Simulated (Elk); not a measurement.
**Optical response of W2C**

Aim: the dielectric function of W2C, and the optical constants that follow from it.

Method: DFT, LDA, all-electron APW+lo, Dirac cores, scalar-relativistic bands, independent-particle optical response without local fields, in Elk 11.2.3 (patched build).

### Step 1. The structure

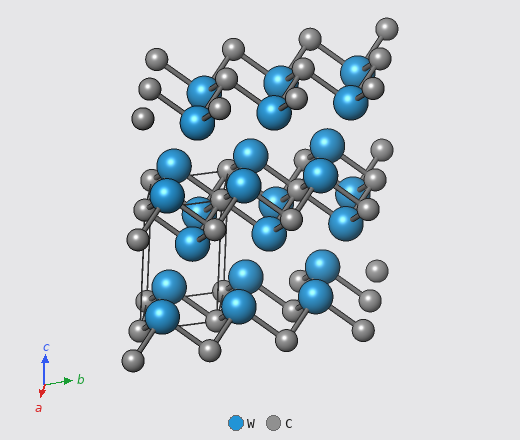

The starting structure, seen slightly off an axis (tungsten blue, carbon grey). 2×3×2 cells are drawn. Bonds to atoms that aren't drawn are left out. Some periodic images of atoms are drawn too.

### Step 2. Ground state

First the ground state: is it a metal or has it a gap?

This step: DFT, LDA, all-electron APW+lo, Dirac cores, scalar-relativistic bands, ground state (Elk 11.2.3 (patched build)).

Input file elk.in:

```
tasks
  0
  120

xctype
  3

nempty
  9

lorbcnd
  .true.

rgkmax
  7.0

swidth
  0.0018375

maxscl
  100

epsengy
  1e-05

sppath
  './'

avec
  5.801545453427 0.000000000000 0.000000000000
  -2.900772726713 5.024285743878 0.000000000000
  0.000000000000 0.000000000000 8.840947613781

atoms
  2
  'W.in'
  2
  0.666666666667 0.333333333333 0.253669000000   0.000 0.000 0.000
  0.333333333333 0.666666666667 0.746331000000   0.000 0.000 0.000
  'C.in'
  1
  0.000000000000 0.000000000000 0.000000000000   0.000 0.000 0.000

ngridk
  12 12 6
```

Command:

```console
> OMP_NUM_THREADS=4 elk
```

Numbers of over 12 decimals in the logs are rounded to 6 here.

What it wrote:

```text
┌─────────────────────────┐
│ Elk code version 11.2.3 │
└─────────────────────────┘

All units are atomic (Hartree, Bohr, etc.)

┌─────────────────────────────────────────────────┐
│ Ground-state run starting from atomic densities │
└─────────────────────────────────────────────────┘

Lattice vectors :
   5.801545453       0.000000000       0.000000000
  -2.900772727       5.024285744       0.000000000
   0.000000000       0.000000000       8.840947614

Reciprocal lattice vectors :
   1.083019233      0.6252814457      -0.000000000
   0.000000000       1.250562891       0.000000000
   0.000000000      -0.000000000      0.7106913853

Unit cell volume      :    257.7014411
Brillouin zone volume :   0.9625488021

Muffin-tin inner radius fraction :   0.1000000000E-01

Nuclei treated as point charges

Species : 1 (W)
 parameters loaded from : W.in
 name : tungsten
 nuclear charge    :   -74.00000000
 electronic charge :    74.00000000
 atomic mass :    335119.8193
 muffin-tin radius :    2.423212641
 number of radial points in muffin-tin :    697
 inner part over the whole radius :   0.9849699547E-02
 number on inner part of muffin-tin    :    498
 approximate nuclear radius :   0.1010025921E-03
 number of mesh points to nuclear radius :    263
 atomic positions (lattice), magnetic fields (Cartesian) :
  1 :  -0.33333333  0.33333333  0.25366900    0.00000000  0.00000000  0.00000000
  2 :   0.33333333 -0.33333333 -0.25366900    0.00000000  0.00000000  0.00000000

Species : 2 (C)
 parameters loaded from : C.in
 name : carbon
 nuclear charge    :   -6.000000000
 electronic charge :    6.000000000
 atomic mass :    21894.16674
 muffin-tin radius :    1.557779555
 number of radial points in muffin-tin :    297
 inner part over the whole radius :   0.9644561524E-02
 number on inner part of muffin-tin    :    202
 approximate nuclear radius :   0.4747601631E-04
 number of mesh points to nuclear radius :     84
 atomic positions (lattice), magnetic fields (Cartesian) :
  1 :   0.00000000  0.00000000  0.00000000    0.00000000  0.00000000  0.00000000

Total number of atoms per unit cell :    3
Total muffin-tin volume :    135.0392282
 ratio of muffin-tin to unit cell volume :   0.5240142531

Spin treatment :
 spin-unpolarised

Number of Bravais lattice symmetries :   24
Number of crystal symmetries         :   12
Crystal has inversion symmetry
Real symmetric eigensolver will be used

k-point grid :     12    12     6
k-point offset :    0.000000000       0.000000000       0.000000000
k-point set is reduced with full crystal symmetry group
Total number of k-points :      100

Muffin-tin radius times maximum |G+k| :    7.000000000
 using average radius
Maximum |G+k| for APW functions       :    3.279095616
Maximum (1/2)|G+k|²                   :    5.376234029
Maximum |G| for potential and density :    12.00000000
Constant for pseudocharge density :    7
 order of it for each species :   14  14
 order of it for pair densities of each species (exact exchange by exxq0 0: 14) :   13   4
Radial integration step length :    1

G-vector grid sizes :     24    24    35
Number of G-vectors :     7521

Maximum angular momentum used for
 APW functions            :    8
 outer part of muffin-tin :    6
 inner part of muffin-tin :    2

Total nuclear charge    :   -154.0000000
Total core charge       :    94.00000000
Total valence charge    :    60.00000000
Total excess charge     :    0.000000000
Total electronic charge :    154.0000000

Effective Wigner radius, rₛ :   0.7364939309

Number of empty states         :     27
Total number of valence states :     58
Total number of core states    :     94

Conduction state local-orbitals added automatically
Third-order local-orbitals added for an l without core states : F
Total number of local-orbitals :    216

Exchange-correlation functional :      3     0     0
 Perdew-Wang/Ceperley-Alder, Phys. Rev. B 45, 13244 (1992)
 gradient requirement :    0
 local density approximation (LDA)

Smearing type :    3
 Fermi-Dirac
Smearing width :   0.1837500000E-02
Effective electronic temperature (K) :    580.2366081

Mixing type :    3
 Broyden mixing, J. Phys. A: Math. Gen. 17, L317 (1984)

Kohn-Sham potential initialised from atomic data

┌──────────────────────────────┐
│ Self-consistent loop started │
└──────────────────────────────┘

┌─────────────────┐
│ Loop number : 1 │
└─────────────────┘

Energies :
 Fermi                       :     0.380319
 sum of occupied eigenvalues :     -19797.799895924
 electron kinetic            :      36420.548205707
 core electron kinetic       :      35143.382068507
 Coulomb                     :     -68136.277895038
 Coulomb potential           :     -55389.453632506
 nuclear-nuclear             :     -3199.2372976308
 electron-nuclear            :     -74552.152294877
 Hartree                     :      9615.1116974698
 Madelung                    :     -40441.551078785
 xc potential                :     -828.89446912450
 exchange                    :     -620.65584145039
 correlation                 :     -15.726965576529
 electron entropic           :    -0.41645840454911E-03
 total energy                :     -32352.112912817

Density of states at Fermi energy :    37.32295546
 (states/Hartree/unit cell)

Estimated indirect band gap :   0.2216752456E-03
 from k-point 52 to k-point 29
Estimated direct band gap   :   0.1978606648E-02
 at k-point 29

Charges :
 core                        :    94.00000000
 valence                     :    60.00000000
 interstitial                :    5.839486274
 muffin-tins (core leakage)
  species : 1 (W)
   atom 1                    :    71.40857394     ( -0.2894521671E-05)
   atom 2                    :    71.40857394     ( -0.2894521671E-05)
  species : 2 (C)
   atom 1                    :    5.343365836     (  0.2907196347E-04)
 total in muffin-tins        :    148.1605137
 total calculated charge     :    153.9961325
 total charge                :    154.0000000
 error                       :   0.3867511534E-02

┌─────────────────┐
│ Loop number : 2 │
└─────────────────┘

Energies :
 Fermi                       :     0.381431
 sum of occupied eigenvalues :     -19797.929032497
 electron kinetic            :      36420.541508090
 core electron kinetic       :      35143.553381206
 Coulomb                     :     -68136.703025106
 Coulomb potential           :     -55389.033991914
 nuclear-nuclear             :     -3199.2372976308
 electron-nuclear            :     -74553.432685965
 Hartree                     :      9615.9669584898
 Madelung                    :     -40442.186029149
 xc potential                :     -829.43654867350
 exchange                    :     -620.67047647516
 correlation                 :     -15.727150248742
 electron entropic           :    -0.40981562938386E-03
 total energy                :     -32352.559553555

Density of states at Fermi energy :    36.62017924
 (states/Hartree/unit cell)

Estimated indirect band gap :   0.2889792486E-03
 from k-point 32 to k-point 29
Estimated direct band gap   :   0.2403387511E-02
 at k-point 29

Charges :
 core                        :    94.00000000
 valence                     :    60.00000000
 interstitial                :    5.839148327
 muffin-tins (core leakage)
  species : 1 (W)
   atom 1                    :    71.41975205     ( -0.2898178998E-05)
   atom 2                    :    71.41975205     ( -0.2898178998E-05)
  species : 2 (C)
   atom 1                    :    5.321347574     (  0.2911640789E-04)
 total in muffin-tins        :    148.1608517
 total calculated charge     :    153.9961731
 total charge                :    154.0000000
 error                       :   0.3826949088E-02

RMS change in Kohn-Sham potential (target) :   0.2857440226     (  0.1000000000E-05)
Absolute change in total energy (target)   :   0.4466407379     (  0.1000000000E-04)

[... 13 loops left out ...]

┌──────────────────┐
│ Loop number : 16 │
└──────────────────┘

Energies :
 Fermi                       :     0.530659
 sum of occupied eigenvalues :     -19784.760996349
 electron kinetic            :      36434.531635240
 core electron kinetic       :      35145.363317532
 Coulomb                     :     -68148.884904362
 Coulomb potential           :     -55373.937618018
 nuclear-nuclear             :     -3199.2372976308
 electron-nuclear            :     -74593.526887023
 Hartree                     :      9643.8792802917
 Madelung                    :     -40461.916095353
 xc potential                :     -845.35501357109
 exchange                    :     -621.16567567896
 correlation                 :     -15.735905760397
 electron entropic           :    -0.44770746678316E-03
 total energy                :     -32351.255298269

Density of states at Fermi energy :    39.74842681
 (states/Hartree/unit cell)

Estimated indirect band gap :   0.2327320819E-02
 from k-point 29 to k-point 54
Estimated direct band gap   :   0.2511039395E-02
 at k-point 29

Charges :
 core                        :    94.00000000
 valence                     :    60.00000000
 interstitial                :    5.709245506
 muffin-tins (core leakage)
  species : 1 (W)
   atom 1                    :    71.81217194     ( -0.3018430725E-05)
   atom 2                    :    71.81217194     ( -0.3018430725E-05)
  species : 2 (C)
   atom 1                    :    4.666410607     (  0.2922904858E-04)
 total in muffin-tins        :    148.2907545
 total calculated charge     :    153.9973045
 total charge                :    154.0000000
 error                       :   0.2695506876E-02

RMS change in Kohn-Sham potential (target) :   0.8131301047E-07 (  0.1000000000E-05)
Absolute change in total energy (target)   :   0.7947299309E-05 (  0.1000000000E-04)

Convergence targets achieved

┌──────────────────┐
│ Loop number : 17 │
└──────────────────┘

Energies :
 Fermi                       :     0.530659
 sum of occupied eigenvalues :     -19784.761003661
 electron kinetic            :      36434.531624664
 core electron kinetic       :      35145.363310376
 Coulomb                     :     -68148.884901183
 Coulomb potential           :     -55373.937618226
 nuclear-nuclear             :     -3199.2372976308
 electron-nuclear            :     -74593.526879991
 Hartree                     :      9643.8792764385
 Madelung                    :     -40461.916092071
 xc potential                :     -845.35501009895
 exchange                    :     -621.16567559203
 correlation                 :     -15.735905757742
 electron entropic           :    -0.44770712631846E-03
 total energy                :     -32351.255305577

Density of states at Fermi energy :    39.74838733
 (states/Hartree/unit cell)

Estimated indirect band gap :   0.2327327757E-02
 from k-point 29 to k-point 54
Estimated direct band gap   :   0.2511046953E-02
 at k-point 29

Charges :
 core                        :    94.00000000
 valence                     :    60.00000000
 interstitial                :    5.709245718
 muffin-tins (core leakage)
  species : 1 (W)
   atom 1                    :    71.81217184     ( -0.3018430824E-05)
   atom 2                    :    71.81217184     ( -0.3018430824E-05)
  species : 2 (C)
   atom 1                    :    4.666410610     (  0.2922904445E-04)
 total in muffin-tins        :    148.2907543
 total calculated charge     :    153.9973045
 total charge                :    154.0000000
 error                       :   0.2695506944E-02

┌──────────────────────────────┐
│ Self-consistent loop stopped │
└──────────────────────────────┘

Wrote STATE.OUT
```

Wall time 29 s (4 threads of Arm Neoverse V1, shared host); peak memory 0.16 GiB; 1.8 min of CPU time.

Numbers from this step:

```
total energy           : -32351 Ha
Fermi energy           : 14.44 eV
DOS at the Fermi level : 1.461 states/eV/cell
```

There are states at the Fermi level within the smearing, so the occupations stay smeared and the carriers get a Drude term.

### Step 3. Independent particles

The spectrum is a sum over vertical transitions between filled and empty bands at the fixed density, so many empty bands are needed.

This step: DFT, LDA, all-electron APW+lo, Dirac cores, scalar-relativistic bands, independent-particle optical response without local fields (Elk 11.2.3 (patched build)).

Edit elk.in of step 2 so:

```diff
@@ -1,4 +1,10 @@
 tasks
-  0
-  120
+  121
+
+optcomp
+  1 1
+  3 3
+
+intraband
+  .true.
 
@@ -17,9 +23,7 @@
 swidth
-  0.0018375
+  0.0055124
 
-maxscl
-  100
-
-epsengy
-  1e-05
+wplot
+  400 100 0
+  0.0 0.58799
```

Command:

```console
> OMP_NUM_THREADS=4 elk
```

What it wrote:

```text
┌─────────────────────────────────┐
│ Elk code version 11.2.3 started │
└─────────────────────────────────┘

┌────────────────────┐
│ Current task : 121 │
└────────────────────┘
Info(checkmt): changed muffin-tin radius of species 1 (W) from   2.8000 to   2.4232
Info(checkmt): changed muffin-tin radius of species 2 (C) from   1.8000 to   1.5578

Info(dielectric):
 dielectric tensor written to EPSILON_ij.OUT
 optical conductivity written to SIGMA_ij.OUT
 plasma frequency written to PLASMA_ij.OUT
 for components
  i = 1, j = 1
  i = 3, j = 3

┌──────────────────┐
│ Elk code stopped │
└──────────────────┘
```

Wall time 5 s (4 threads); peak memory 0.03 GiB; 20 s of CPU time.

Numbers from this step:

- Drude plasma energy, first axis: 6.359 eV

The Im ε has structure finer than the step of the table below, so its rows give means over 1 eV, whole bins alone (the curve runs from 0.32 to 16.0 eV). Peaks (eV: height): E ∥ x 4.0: 19.9; E ∥ z 2.2: 19.7.

Sum at mesh points, not converged in k. The Im ε by photon energy; means over each step:

| photon energy (eV) | E ∥ x | E ∥ z |
| --- | --- | --- |
| 1 | 60.5 | 46.1 |
| 2 | 22.4 | 18.8 |
| 3 | 15.3 | 15.8 |
| 4 | 18.1 | 12.7 |
| 5 | 14.0 | 10.4 |
| 6 | 9.23 | 11.1 |
| 7 | 6.61 | 10.7 |
| 8 | 6.65 | 8.60 |
| 9 | 6.38 | 6.08 |
| 10 | 5.56 | 4.88 |
| 11 | 3.71 | 3.54 |
| 12 | 3.34 | 2.95 |
| 13 | 3.62 | 3.41 |
| 14 | 2.95 | 3.40 |
| 15 | 2.60 | 3.17 |

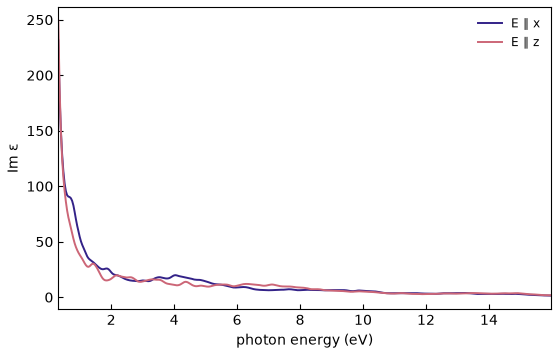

Im ε against photon energy.

Values under 1 per cm are given as 1; sum at mesh points, not converged in k. Table of absorption coefficient by photon energy:

```
photon energy (eV)  E ∥ x (1/cm)  E ∥ z (1/cm)
              1.00         7.3e5         7.2e5
              2.00         8.1e5         6.2e5
              3.00         7.7e5         7.9e5
              4.00         1.2e6         9.6e5
              5.00         1.6e6         1.1e6
              6.00         1.5e6         1.3e6
              7.00         1.4e6         1.7e6
              8.00         1.6e6         2.0e6
              9.00         1.8e6         2.0e6
             10.00         2.1e6         2.1e6
             11.00         1.9e6         1.9e6
             12.00         1.9e6         1.8e6
             13.00         2.1e6         1.9e6
             14.00         2.2e6         2.2e6
             15.00         2.5e6         2.7e6
```

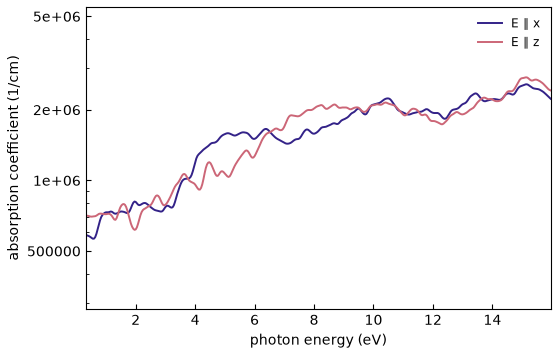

Absorption coefficient against photon energy.

The reflectivity at normal incidence has structure finer than the step of the table below, so its rows give means over 1 eV, whole bins alone (the curve runs from 0.32 to 16.0 eV). Peaks (eV: height): E ∥ x 5.1: 55.4, 10.6: 50.5, 15.8: 52.6; E ∥ z 4.5: 48.1, 8.3: 51.3, 15.7: 54.4.

Sum at mesh points, not converged in k. Reflectivity at normal incidence against photon energy; means over each step:

```csv
photon energy (eV),E ∥ x (%),E ∥ z (%)
1,78.4,82.3
2,61.5,60.0
3,47.3,50.3
4,51.1,46.4
5,54.2,41.3
6,51.1,42.5
7,43.2,46.2
8,40.3,49.3
9,41.0,49.0
10,44.5,46.8
11,43.9,45.2
12,37.7,36.5
13,36.9,32.7
14,39.7,36.3
15,45.5,44.8
```

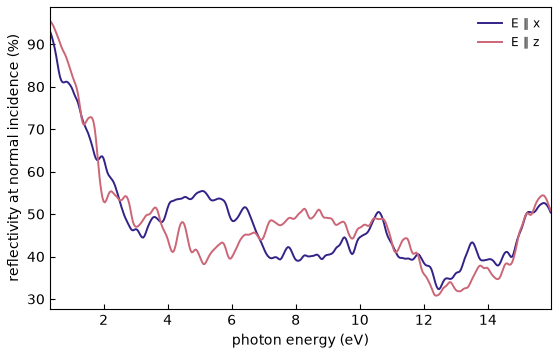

Reflectivity at normal incidence, plotted against photon energy.

The loss function −Im 1/ε at q → 0 has structure finer than the step of the table below, so its rows give means over 1 eV, whole bins alone (the curve runs from 0.32 to 16.0 eV). Peaks (eV: height): E ∥ x 12.4: 0.291, 14.2: 0.278; E ∥ z 12.3: 0.316.

Sum at mesh points, not converged in k. Loss function −Im 1/ε at q → 0 against energy loss; means over each step:

| energy loss (eV) | E ∥ x | E ∥ z |
| --- | --- | --- |
| 1 | 0.0144 | 0.0132 |
| 2 | 0.0423 | 0.0475 |
| 3 | 0.0634 | 0.0634 |
| 4 | 0.0544 | 0.0790 |
| 5 | 0.0667 | 0.0944 |
| 6 | 0.0940 | 0.0893 |
| 7 | 0.138 | 0.0915 |
| 8 | 0.145 | 0.102 |
| 9 | 0.148 | 0.129 |
| 10 | 0.151 | 0.156 |
| 11 | 0.203 | 0.201 |
| 12 | 0.253 | 0.283 |
| 13 | 0.242 | 0.274 |
| 14 | 0.263 | 0.258 |
| 15 | 0.242 | 0.216 |

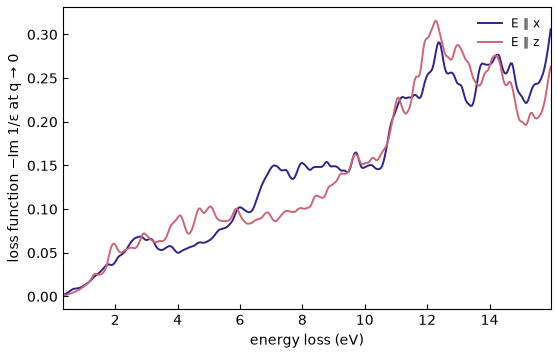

Loss function −Im 1/ε at q → 0, plotted against energy loss.

At chosen wavelengths:

```
wavelength (nm)   n x    k x  R (%) x   1/α x   n z    k z  R (%) z   1/α z
           1550  4.96  8.334     81.1   15 nm  2.96  8.907     87.5   14 nm
           1064  3.32  6.238     76.9   14 nm  2.50  6.045     79.5   14 nm
            800  3.01  4.690     68.4   14 nm  2.61  5.022     72.7   13 nm
            633  2.93  4.092     63.6   12 nm  2.56  3.104     54.1   16 nm
            450  2.75  2.655     47.9   13 nm  2.61  3.077     53.6   12 nm
            248  2.30  3.109     55.2  6.3 nm  2.30  2.113     40.1  9.3 nm
            193  1.59  2.535     51.6  6.1 nm  2.40  2.436     45.1  6.3 nm
```

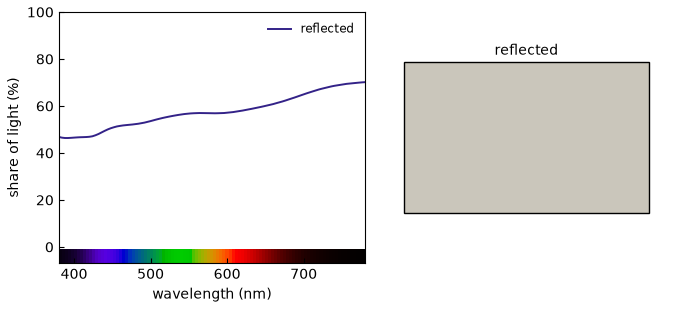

Light reflected across the visible range, with the colour that it makes of daylight (sRGB).

A polished face would reflect 56 % of daylight and look light grey (CIE x = 0.324, y = 0.342 under D65).

### Step 4. Summary of results

| Quantity | Value |
| --- | --- |
| Drude plasma energy, first axis | 6.36 eV |

What this shows: At this level (LDA, independent particles) W2C is a metal with a Drude plasma energy of 6.4 eV along x and 7.9 eV along z. The mesh is too coarse to trust the carriers' weight, the reflectivity or the colour to better than tens of per cent. Along x the bare Drude plasma energy is 6.4 eV; Re ε first rises through zero at 2.70 eV, far lower, because interband transitions screen the carriers. Im ε is 15 there, so the loss peak at that energy is weak. A polished face would reflect 56 % of daylight and look light grey (CIE x = 0.324, y = 0.342 under D65). The carriers' damping of 0.15 eV is typed, not computed; at 0.8 eV the carriers give 14 % of Im ε along the first axis; the rest comes from the sum over bands, which at low energy also holds close bands and the noise of the mesh. Spin-orbit coupling is left out although heavy atoms are present. The sum runs over mesh points 0.22 Å⁻¹ apart with no interpolation, so peaks are partly noise of the mesh, and the Drude plasma energy, a sum over the Fermi surface, isn't converged.

[Machine, clock and banner lines and Python warnings are left out of the logs.]

[Logs are printed without paths, hosts, clocks, repeated set-up lines and the standing remarks that a program may print on its own settings, such as how far it seeks lower states.]

[Hosts, paths, dates, database ids (printed as entryN), source tags and the programs' standing remarks are cut or masked in the printed files.]
